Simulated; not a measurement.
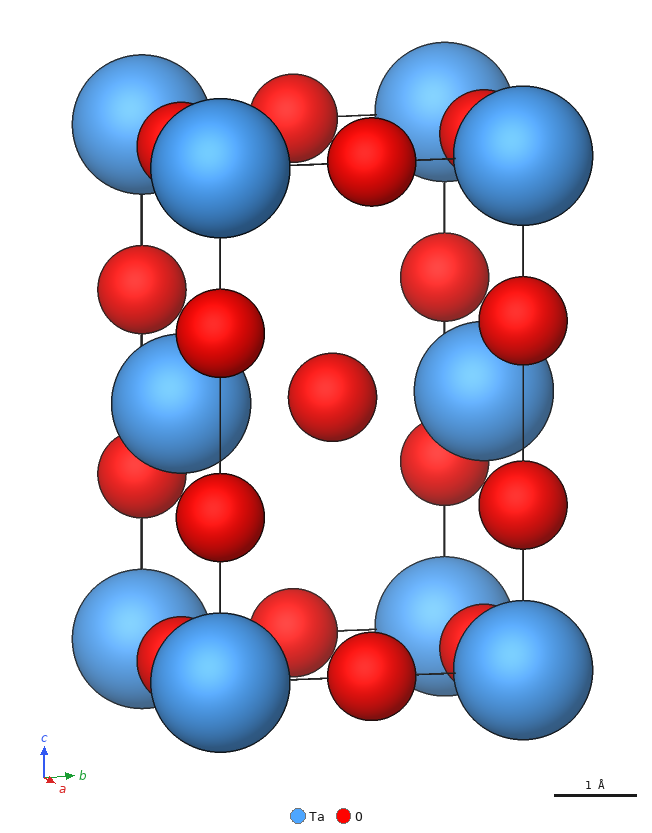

The figure gives a spheres-only picture of the atoms, viewed slightly off an axis. The conventional unit cell is drawn as a box.

Ta$_{2}$O$_{5}$, space group Pmmm (No. 47), a = 3.65 Å, b = 3.84 Å, c = 6.37 Å, α = 90.00°, β = 90.00°, γ = 90.00°.

Calculation details: unnamed code, DFT LDA, scalar-relativistic, plane waves, PAW; plane waves to 420 eV, k-points about 0.17 Å⁻¹ apart, no spin polarisation.

> How large a gap does the method give, if there is one?

A semiconductor at this level, with a gap of 0.29 eV on the k-mesh (the true edges may lie between mesh points, so the gap can be somewhat smaller).

> Would the cell expand or shrink if it could?

The computed pressure is 0.0 GPa, close to zero.

Origin of the cell: a structure as deposited in the Crystallography Open Database. Earlier steps of the study, as a rule a relaxation of our own, may have changed the cell and positions, so they can lie some per cent off the listed ones. An electronic-structure calculation with the program was run on it.

Time and hardware: the run behind this (14 atoms in its input, 2 SCF iterations) needed 9.4 s (wall time) on 4 threads of Intel Xeon Platinum 8488C (Sapphire Rapids), with a peak memory of 1.1 GiB. The host was shared, so the time is rough. The program was a development build.
